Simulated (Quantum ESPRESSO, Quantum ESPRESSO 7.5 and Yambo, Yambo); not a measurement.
# A GW chain in Yambo: CsI (Pm-3m)

Wanted: ground state, empty states, screening and self-energy for CsI (Pm-3m).

Main program and level: Quantum ESPRESSO 7.5 and Yambo 5.3.0; PBE and many-body steps on it, plane waves.

## Step 1: Set-up

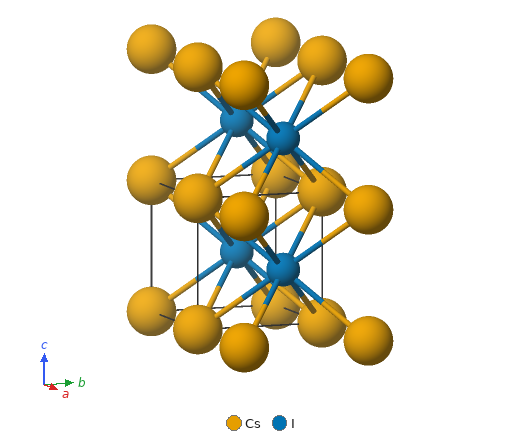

Start, viewed slightly off an axis; caesium orange, iodine blue. 2×1×2 cells are drawn. Some periodic images of atoms are drawn too.

The cell and positions come from the Crystallography Open Database and are kept as given unless a step says otherwise. Spin-orbit coupling is left out unless a step names it.

## Step 2: Ground state

This step: Quantum ESPRESSO 7.5; DFT, PBE, plane waves, norm-conserving pseudopotentials.

The ground-state density comes first.

pw.in

```
&control
  calculation = 'scf'
  prefix = 'x'
  outdir = 'o'
  pseudo_dir = 'pseudo'
/
&system
  ibrav = 0
  nat = 2
  ntyp = 2
  ecutwfc = 76.0
  nbnd = 22
  force_symmorphic = .true.
/
&electrons
  conv_thr = 1e-10
  electron_maxstep = 80
  mixing_beta = 0.5
/
ATOMIC_SPECIES
  Cs 132.91 Cs.upf
  I 126.9 I.upf
CELL_PARAMETERS angstrom
  4.5667000000 0.0000000000 0.0000000000
  0.0000000000 4.5667000000 0.0000000000
  0.0000000000 0.0000000000 4.5667000000
ATOMIC_POSITIONS crystal
  Cs 0.0000000000 0.0000000000 0.0000000000
  I 0.5000000000 0.5000000000 0.5000000000
K_POINTS automatic
  4 4 4 0 0 0
```

Launch:

```
$ OMP_NUM_THREADS=1 mpirun -n 4 pw.x -nk 4 -in pw.in > pw.out
```

The program printed:

```text
Program PWSCF v.7.5 starts

     This program is part of the open-source Quantum ESPRESSO suite
     for quantum simulation of materials; please cite
         "P. Giannozzi et al., J. Phys.:Condens. Matter 21 395502 (2009);
         "P. Giannozzi et al., J. Phys.:Condens. Matter 29 465901 (2017);
         "P. Giannozzi et al., J. Chem. Phys. 152 154105 (2020);
     in publications or presentations arising from this work. More details at
     Message from routine setup:
     using ibrav=0 with symmetry is DISCOURAGED, use correct ibrav instead

     G-vector sticks info

     bravais-lattice index     =            0
     lattice parameter (alat)  =       8.6298  a.u.
     unit-cell volume          =     642.6937 (a.u.)^3
     number of atoms/cell      =            2
     number of atomic types    =            2
     number of electrons       =        34.00
     number of Kohn-Sham states=           22
     kinetic-energy cutoff     =      76.0000  Ry
     charge density cutoff     =     304.0000  Ry
     scf convergence threshold =      1.0E-10
     mixing beta               =       0.5000
     number of iterations used =            8  plain     mixing
     Exchange-correlation= PBE
                           (   1   4   3   4   0   0   0)

     celldm(1)=   8.629812  celldm(2)=   0.000000  celldm(3)=   0.000000
     celldm(4)=   0.000000  celldm(5)=   0.000000  celldm(6)=   0.000000

     crystal axes: (cart. coord. in units of alat)
               a(1) = (   1.000000   0.000000   0.000000 )
               a(2) = (   0.000000   1.000000   0.000000 )
               a(3) = (   0.000000   0.000000   1.000000 )

     reciprocal axes: (cart. coord. in units 2 pi/alat)
               b(1) = (  1.000000  0.000000  0.000000 )
               b(2) = (  0.000000  1.000000  0.000000 )
               b(3) = (  0.000000  0.000000  1.000000 )
     Pseudo is Norm-conserving + core correction, Zval =  9.0
     Generated using ONCVPSP code by D. R. Hamann
     Using radial grid of 2414 points,  8 beta functions with:
     Pseudo is Norm-conserving + core correction, Zval = 25.0
     Generated using ONCVPSP code by D. R. Hamann
     Using radial grid of 1188 points,  8 beta functions with:
     Cs                9.00   132.91000     Cs( 1.00)
     I                25.00   126.90000     I ( 1.00)

     48 Sym. Ops., with inversion, found

   Cartesian axes

     site n.     atom                  positions (alat units)
         1        Cs     tau(   1) = (   0.0000000   0.0000000   0.0000000  )
         2        I      tau(   2) = (   0.5000000   0.5000000   0.5000000  )

     number of k points=    10
                       cart. coord. in units 2pi/alat
        k(    1) = (   0.0000000   0.0000000   0.0000000), wk =   0.0312500
        k(    2) = (   0.0000000   0.0000000   0.2500000), wk =   0.1875000
        k(    3) = (   0.0000000   0.0000000  -0.5000000), wk =   0.0937500
        k(    4) = (   0.0000000   0.2500000   0.2500000), wk =   0.3750000
        k(    5) = (   0.0000000   0.2500000  -0.5000000), wk =   0.3750000
        k(    6) = (   0.0000000  -0.5000000  -0.5000000), wk =   0.0937500
        k(    7) = (   0.2500000   0.2500000   0.2500000), wk =   0.2500000
        k(    8) = (   0.2500000   0.2500000  -0.5000000), wk =   0.3750000
        k(    9) = (   0.2500000  -0.5000000  -0.5000000), wk =   0.1875000
        k(   10) = (  -0.5000000  -0.5000000  -0.5000000), wk =   0.0312500

     Dense  grid:    57555 G-vectors     FFT dimensions: (  48,  48,  48)

     Initial potential from superposition of free atoms

     starting charge      33.9618, renormalised to      34.0000
     Starting wfcs are   18 randomized atomic wfcs +    4 random wfcs

     per-process dynamical memory:    42.0 Mb

     Self-consistent Calculation

     iteration #  1     ecut=    76.00 Ry     beta= 0.50

     Threshold (ethr) on eigenvalues was too large:
     Diagonalizing with lowered threshold

     total energy              =    -672.30520551 Ry
     estimated scf accuracy    <       0.02693173 Ry

     iteration #  2     ecut=    76.00 Ry     beta= 0.50

     total energy              =    -672.30858329 Ry
     estimated scf accuracy    <       0.00233740 Ry

     iteration #  3     ecut=    76.00 Ry     beta= 0.50

     total energy              =    -672.30906874 Ry
     estimated scf accuracy    <       0.00026370 Ry

     iteration #  4     ecut=    76.00 Ry     beta= 0.50

     total energy              =    -672.30913023 Ry
     estimated scf accuracy    <       0.00002995 Ry

     iteration #  5     ecut=    76.00 Ry     beta= 0.50

     total energy              =    -672.30913726 Ry
     estimated scf accuracy    <       0.00000044 Ry

     iteration #  6     ecut=    76.00 Ry     beta= 0.50

     total energy              =    -672.30913785 Ry
     estimated scf accuracy    <       0.00000007 Ry

     iteration #  7     ecut=    76.00 Ry     beta= 0.50

     total energy              =    -672.30913788 Ry
     estimated scf accuracy    <       0.00000003 Ry

     iteration #  8     ecut=    76.00 Ry     beta= 0.50

     End of self-consistent calculation

          k = 0.0000 0.0000 0.0000 (  7123 PWs)   bands (ev):

  -169.0729-115.9300-115.9300-115.9300 -38.3161 -38.3161 -38.3161 -38.3024
   -38.3024 -15.8789  -6.1663  -2.5761  -2.5761  -2.5761   4.4149   4.4149
     4.4149   8.3877   8.7083   8.7083  12.2976  12.2976

          k = 0.0000 0.0000 0.2500 (  7156 PWs)   bands (ev):

  -169.0729-115.9301-115.9300-115.9300 -38.3222 -38.3222 -38.3143 -38.3130
   -38.3060 -15.8666  -6.1714  -2.6524  -2.5446  -2.5446   3.5700   4.3416
     4.3416   9.0700   9.5056   9.9535  12.1772  12.1774

          k = 0.0000 0.0000-0.5000 (  7224 PWs)   bands (ev):

  -169.0730-115.9302-115.9302-115.9302 -38.3354 -38.3354 -38.3276 -38.3273
   -38.3177 -15.8543  -6.1799  -2.7128  -2.5125  -2.5125   2.9526   4.2650
     4.2650   9.7200  11.0037  11.2403  11.2602  12.4220

          k = 0.0000 0.2500 0.2500 (  7179 PWs)   bands (ev):

     [... further k-points ...]

     highest occupied, lowest unoccupied level (ev):     4.5004    8.3877

!    total energy              =    -672.30913788 Ry
     estimated scf accuracy    <          6.7E-11 Ry

     The total energy is the sum of the following terms:
     one-electron contribution =    -575.77653840 Ry
     hartree contribution      =     270.56019545 Ry
     xc contribution           =     -93.15830752 Ry
     ewald contribution        =    -273.93448741 Ry

     convergence has been achieved in   8 iterations

     XML data file, charge density, pseudopotentials, collected wavefunctions

=------------------------------------------------------------------------------=
   JOB DONE.
=------------------------------------------------------------------------------=
```

The job ended after 7.8 s (4 MPI ranks of Arm Neoverse V1, shared host; peak memory 0.35 GiB).

Numbers from this step:

| Property | Result |
| --- | --- |
| total energy | -9147.2318 eV |
| gap | 3.887 eV |
| k of the valence top | 0, -0.5, -0.5 |
| k of the conduction bottom | 0, 0, 0 |
| least direct gap | 3.973 eV |

The gap is indirect, with the least direct gap 0.09 eV higher.

## Step 3: Bands along the symmetry lines

Levels along a band path, at the cheap level, show where the edges lie and whether the meshes to come will hold them.

pw.in

```
&control
  calculation = 'bands'
  prefix = 'x'
  outdir = 'o'
  pseudo_dir = 'pseudo'
/
&system
  ibrav = 0
  nat = 2
  ntyp = 2
  ecutwfc = 76.0
  nbnd = 23
  force_symmorphic = .true.
/
&electrons
  conv_thr = 1e-9
  electron_maxstep = 80
  diago_full_acc = .true.
  diago_thr_init = 5e-6
/
ATOMIC_SPECIES
  Cs 132.91 Cs.upf
  I 126.9 I.upf
CELL_PARAMETERS angstrom
  4.5667000000 0.0000000000 0.0000000000
  0.0000000000 4.5667000000 0.0000000000
  0.0000000000 0.0000000000 4.5667000000
ATOMIC_POSITIONS crystal
  Cs 0.0000000000 0.0000000000 0.0000000000
  I 0.5000000000 0.5000000000 0.5000000000
K_POINTS crystal
  50
  0.00000000 0.00000000 0.00000000 1
  0.00000000 0.06250000 0.00000000 1
  0.00000000 0.12500000 0.00000000 1
  0.00000000 0.18750000 0.00000000 1
  0.00000000 0.25000000 0.00000000 1
  0.00000000 0.31250000 0.00000000 1
  0.00000000 0.37500000 0.00000000 1
  0.00000000 0.43750000 0.00000000 1
  0.00000000 0.50000000 0.00000000 1
  0.06250000 0.50000000 0.00000000 1
  0.12500000 0.50000000 0.00000000 1
  0.18750000 0.50000000 0.00000000 1
  0.25000000 0.50000000 0.00000000 1
  0.31250000 0.50000000 0.00000000 1
  0.37500000 0.50000000 0.00000000 1
  0.43750000 0.50000000 0.00000000 1
  0.50000000 0.50000000 0.00000000 1
  0.43750000 0.43750000 0.00000000 1
  0.37500000 0.37500000 0.00000000 1
  0.31250000 0.31250000 0.00000000 1
  0.25000000 0.25000000 0.00000000 1
  0.18750000 0.18750000 0.00000000 1
  0.12500000 0.12500000 0.00000000 1
  0.06250000 0.06250000 0.00000000 1
  0.00000000 0.00000000 0.00000000 1
  0.06250000 0.06250000 0.06250000 1
  0.12500000 0.12500000 0.12500000 1
  0.18750000 0.18750000 0.18750000 1
  0.25000000 0.25000000 0.25000000 1
  0.31250000 0.31250000 0.31250000 1
  0.37500000 0.37500000 0.37500000 1
  0.43750000 0.43750000 0.43750000 1
  0.50000000 0.50000000 0.50000000 1
  0.43750000 0.50000000 0.43750000 1
  0.37500000 0.50000000 0.37500000 1
  0.31250000 0.50000000 0.31250000 1
  0.25000000 0.50000000 0.25000000 1
  0.18750000 0.50000000 0.18750000 1
  0.12500000 0.50000000 0.12500000 1
  0.06250000 0.50000000 0.06250000 1
  0.00000000 0.50000000 0.00000000 1
  0.50000000 0.50000000 0.50000000 1
  0.50000000 0.50000000 0.43750000 1
  0.50000000 0.50000000 0.37500000 1
  0.50000000 0.50000000 0.31250000 1
  0.50000000 0.50000000 0.25000000 1
  0.50000000 0.50000000 0.18750000 1
  0.50000000 0.50000000 0.12500000 1
  0.50000000 0.50000000 0.06250000 1
  0.50000000 0.50000000 0.00000000 1
```

The program printed:

```text
[banner, memory and clock lines left out]
Program PWSCF v.7.5 starts

     Atomic positions and unit cell read from directory:
     o/x.save/

     Message from routine setup:
     using ibrav=0 with symmetry is DISCOURAGED, use correct ibrav instead

     G-vector sticks info

     bravais-lattice index     =            0
     lattice parameter (alat)  =       8.6298  a.u.
     unit-cell volume          =     642.6937 (a.u.)^3
     number of atoms/cell      =            2
     number of atomic types    =            2
     number of electrons       =        34.00
     number of Kohn-Sham states=           23
     kinetic-energy cutoff     =      76.0000  Ry
     charge density cutoff     =     304.0000  Ry
     Exchange-correlation= PBE
                           (   1   4   3   4   0   0   0)

     celldm(1)=   8.629812  celldm(2)=   0.000000  celldm(3)=   0.000000
     celldm(4)=   0.000000  celldm(5)=   0.000000  celldm(6)=   0.000000

     crystal axes: (cart. coord. in units of alat)
               a(1) = (   1.000000   0.000000   0.000000 )
               a(2) = (   0.000000   1.000000   0.000000 )
               a(3) = (   0.000000   0.000000   1.000000 )

     reciprocal axes: (cart. coord. in units 2 pi/alat)
               b(1) = (  1.000000  0.000000  0.000000 )
               b(2) = (  0.000000  1.000000  0.000000 )
               b(3) = (  0.000000  0.000000  1.000000 )
     Pseudo is Norm-conserving + core correction, Zval =  9.0
     Generated using ONCVPSP code by D. R. Hamann
     Using radial grid of 2414 points,  8 beta functions with:
     Pseudo is Norm-conserving + core correction, Zval = 25.0
     Generated using ONCVPSP code by D. R. Hamann
     Using radial grid of 1188 points,  8 beta functions with:
     Cs                9.00   132.91000     Cs( 1.00)
     I                25.00   126.90000     I ( 1.00)

     48 Sym. Ops., with inversion, found

   Cartesian axes

     site n.     atom                  positions (alat units)
         1        Cs     tau(   1) = (   0.0000000   0.0000000   0.0000000  )
         2        I      tau(   2) = (   0.5000000   0.5000000   0.5000000  )

     number of k points=    50
                       cart. coord. in units 2pi/alat
        k(    1) = (   0.0000000   0.0000000   0.0000000), wk =   0.0400000
        k(    2) = (   0.0000000   0.0625000   0.0000000), wk =   0.0400000
        k(    3) = (   0.0000000   0.1250000   0.0000000), wk =   0.0400000
[...]
[... 38 further rows ...]
        k(   49) = (   0.5000000   0.5000000   0.0625000), wk =   0.0400000
        k(   50) = (   0.5000000   0.5000000   0.0000000), wk =   0.0400000

     Dense  grid:    57555 G-vectors     FFT dimensions: (  48,  48,  48)

     The potential is recalculated from file :
     o/x.save/charge-density

     Starting wfcs are   18 randomized atomic wfcs +    5 random wfcs

     Band Structure Calculation

     End of band structure calculation

          k = 0.0000 0.0000 0.0000 (  7123 PWs)   bands (ev):

  -169.0728-115.9300-115.9300-115.9300 -38.3161 -38.3161 -38.3161 -38.3024
   -38.3024 -15.8789  -6.1663  -2.5761  -2.5761  -2.5761   4.4149   4.4149
     4.4149   8.3877   8.7083   8.7084  12.2976  12.2976  12.2976

          k = 0.0000 0.0625 0.0000 (  7132 PWs)   bands (ev):

  -169.0728-115.9300-115.9300-115.9300 -38.3187 -38.3187 -38.3171 -38.3030
   -38.3029 -15.8780  -6.1666  -2.5825  -2.5737  -2.5737   4.3355   4.4094
     4.4094   8.4840   8.7317   8.7951  12.2786  12.2786  12.3152

          k = 0.0000 0.1250 0.0000 (  7140 PWs)   bands (ev):

  -169.0728-115.9300-115.9300-115.9300 -38.3175 -38.3175 -38.3158 -38.3107
   -38.3033 -15.8753  -6.1675  -2.6001  -2.5669  -2.5669   4.1274   4.3938
     4.3938   8.7352   8.8013   9.0558  12.2341  12.2341  12.3669

[...]
k = 0.5000 0.5000 0.0625 (  7204 PWs)   bands (ev):

  -169.0729-115.9301-115.9301-115.9301 -38.3345 -38.3286 -38.3286 -38.3177
   -38.3146 -15.8312  -5.9946  -2.9351  -2.9351  -2.4876   3.6306   3.6306
     4.4331   8.8443   9.5608  10.6506  10.6506  14.0833  14.0839

          k = 0.5000 0.5000 0.0000 (  7184 PWs)   bands (ev):

  -169.0729-115.9301-115.9301-115.9300 -38.3299 -38.3253 -38.3253 -38.3137
   -38.3085 -15.8320  -5.9983  -2.9392  -2.9392  -2.4732   3.6481   3.6481
     4.5003   8.7699   9.4446  10.6309  10.6309  14.0853  14.1163

     XML data file, pseudopotentials, collected wavefunctions
```

It took 10 s on 4 MPI ranks; peak memory 0.3 GiB; 41 s of CPU time.

Numbers from this step:

| Quantity | Value |
| --- | --- |
| gap | 3.887 eV |
| k of the valence top | 0.5, 0.5, 0 |
| k of the conduction bottom | 0, 0, 0 |
| least direct gap | 3.973 eV |

The gap is 3.887 eV, as in the run before at this level.

The electronic bands at the labelled points (eV, zero at the top of the highest filled band):

```csv
point,band 14,band 15,band 16,band 17,band 18,band 19,band 20,band 21
Γ,-7.08,-0.09,-0.09,-0.09,3.89,4.21,4.21,7.80
X,-7.01,-1.55,-0.24,-0.24,5.22,6.50,6.74,6.76
M,-6.97,-0.85,-0.85,0.00,4.27,4.94,6.13,6.13
Γ,-7.08,-0.09,-0.09,-0.09,3.89,4.21,4.21,7.80
R,-7.33,-1.29,-1.29,-1.29,7.20,7.20,7.20,7.87
X,-7.01,-1.55,-0.24,-0.24,5.22,6.50,6.74,6.76
jump to R,-7.33,-1.29,-1.29,-1.29,7.20,7.20,7.20,7.87
M,-6.97,-0.85,-0.85,0.00,4.27,4.94,6.13,6.13
```

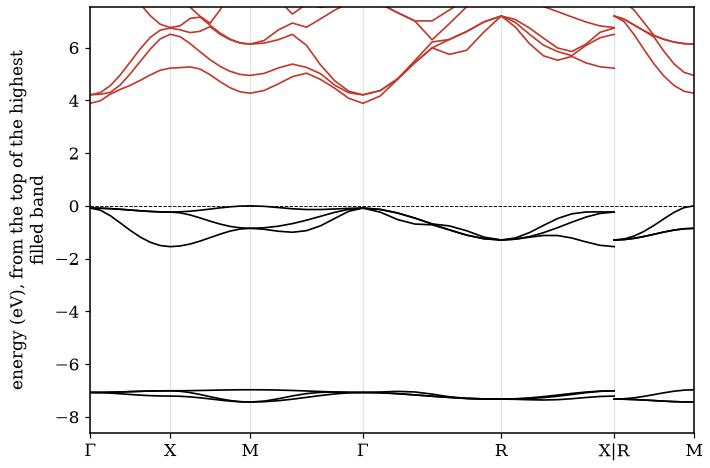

Electronic bands along the path; lines of filled and empty bands in two colours.

## Step 4: Empty states on the mesh, 4×4×4 mesh, 157 bands

The sums over transitions need many empty states on a uniform mesh; this step solves for them.

pw.in

```
&control
  calculation = 'nscf'
  prefix = 'x'
  outdir = 'o'
  pseudo_dir = 'pseudo'
/
&system
  ibrav = 0
  nat = 2
  ntyp = 2
  ecutwfc = 76.0
  nbnd = 157
  force_symmorphic = .true.
/
&electrons
  conv_thr = 1e-9
  electron_maxstep = 80
  diago_full_acc = .true.
  diago_thr_init = 5e-6
/
ATOMIC_SPECIES
  Cs 132.91 Cs.upf
  I 126.9 I.upf
CELL_PARAMETERS angstrom
  4.5667000000 0.0000000000 0.0000000000
  0.0000000000 4.5667000000 0.0000000000
  0.0000000000 0.0000000000 4.5667000000
ATOMIC_POSITIONS crystal
  Cs 0.0000000000 0.0000000000 0.0000000000
  I 0.5000000000 0.5000000000 0.5000000000
K_POINTS automatic
  4 4 4 0 0 0
```

The program printed:

```text
[banner, memory and clock lines left out]
Program PWSCF v.7.5 starts

     Atomic positions and unit cell read from directory:
     o/x.save/

     Message from routine setup:
     using ibrav=0 with symmetry is DISCOURAGED, use correct ibrav instead

     G-vector sticks info

     bravais-lattice index     =            0
     lattice parameter (alat)  =       8.6298  a.u.
     unit-cell volume          =     642.6937 (a.u.)^3
     number of atoms/cell      =            2
     number of atomic types    =            2
     number of electrons       =        34.00
     number of Kohn-Sham states=          157
     kinetic-energy cutoff     =      76.0000  Ry
     charge density cutoff     =     304.0000  Ry
     Exchange-correlation= PBE
                           (   1   4   3   4   0   0   0)

     celldm(1)=   8.629812  celldm(2)=   0.000000  celldm(3)=   0.000000
     celldm(4)=   0.000000  celldm(5)=   0.000000  celldm(6)=   0.000000

     crystal axes: (cart. coord. in units of alat)
               a(1) = (   1.000000   0.000000   0.000000 )
               a(2) = (   0.000000   1.000000   0.000000 )
               a(3) = (   0.000000   0.000000   1.000000 )

     reciprocal axes: (cart. coord. in units 2 pi/alat)
               b(1) = (  1.000000  0.000000  0.000000 )
               b(2) = (  0.000000  1.000000  0.000000 )
               b(3) = (  0.000000  0.000000  1.000000 )
     Pseudo is Norm-conserving + core correction, Zval =  9.0
     Generated using ONCVPSP code by D. R. Hamann
     Using radial grid of 2414 points,  8 beta functions with:
     Pseudo is Norm-conserving + core correction, Zval = 25.0
     Generated using ONCVPSP code by D. R. Hamann
     Using radial grid of 1188 points,  8 beta functions with:
     Cs                9.00   132.91000     Cs( 1.00)
     I                25.00   126.90000     I ( 1.00)

     48 Sym. Ops., with inversion, found

   Cartesian axes

     site n.     atom                  positions (alat units)
         1        Cs     tau(   1) = (   0.0000000   0.0000000   0.0000000  )
         2        I      tau(   2) = (   0.5000000   0.5000000   0.5000000  )

     number of k points=    10
                       cart. coord. in units 2pi/alat
        k(    1) = (   0.0000000   0.0000000   0.0000000), wk =   0.0312500
        k(    2) = (   0.0000000   0.0000000   0.2500000), wk =   0.1875000
        k(    3) = (   0.0000000   0.0000000  -0.5000000), wk =   0.0937500
[...]
k(    9) = (   0.2500000  -0.5000000  -0.5000000), wk =   0.1875000
        k(   10) = (  -0.5000000  -0.5000000  -0.5000000), wk =   0.0312500

     Dense  grid:    57555 G-vectors     FFT dimensions: (  48,  48,  48)

     The potential is recalculated from file :
     o/x.save/charge-density

     Starting wfcs are   18 randomized atomic wfcs +  139 random wfcs

     Band Structure Calculation

     End of band structure calculation

          k = 0.0000 0.0000 0.0000 (  7123 PWs)   bands (ev):

  -169.0728-115.9300-115.9300-115.9300 -38.3161 -38.3161 -38.3161 -38.3024
   -38.3024 -15.8789  -6.1663  -2.5761  -2.5761  -2.5761   4.4149   4.4149
     4.4149   8.3877   8.7083   8.7083  12.2976  12.2976  12.2976  14.7735
    14.7735  15.9352  15.9352  15.9352  16.8540  16.8540  16.8540  18.3279
[...]
[... 8 further rows ...]
[...]
70.9455  70.9456  71.3483  71.4613  71.4613

          k = 0.0000 0.0000 0.2500 (  7156 PWs)   bands (ev):

  -169.0728-115.9301-115.9300-115.9300 -38.3222 -38.3222 -38.3143 -38.3130
[...]
[... 8 further rows ...]
[...]
71.6306  71.6306  71.9773  72.0318  72.0512

          k = 0.0000 0.0000-0.5000 (  7224 PWs)   bands (ev):

  -169.0729-115.9302-115.9301-115.9301 -38.3354 -38.3354 -38.3275 -38.3273
[...]
38.3749  38.5163  39.2153  39.4885  40.0051  40.0051  40.6672  40.6672
     [... 8 further rows ...]
    70.7930  70.7930  70.8370  71.1224  71.4341  71.8787  72.2008  72.2330
    72.3418  72.3418  72.6305  72.6305  72.9211

          k = 0.0000 0.2500 0.2500 (  7179 PWs)   bands (ev):

     [... further k-points ...]

     highest occupied, lowest unoccupied level (ev):     4.5003    8.3877

     XML data file, pseudopotentials, collected wavefunctions
```

The job ended after 39 s (4 MPI ranks; peak memory 0.6 GiB; 2.6 min of CPU time).

This step gave:

* gap: 3.887 eV
* k of the valence top: 0, -0.5, -0.5
* k of the conduction bottom: 0, 0, 0
* least direct gap: 3.973 eV
* k points computed: 10
* lowest point of the top converged band, above the valence top: 62.4554 eV

On this mesh the gap is 3.887 eV.

(Part 1 of 2 ends here.)

[Paths, hosts, dates, memory and timing lines, banners, echoed tables and standing remarks are left out of the program output.]

[Logs are printed without paths, hosts, clocks, repeated set-up lines and the standing remarks that a program may print on its own settings, such as how far it seeks lower states.]

[Runs of the session that timed out or met a known fault of the program may be left out.]

[Hosts, paths, dates, database ids (printed as entryN), source tags and the programs' standing remarks are cut or masked in the printed files.]
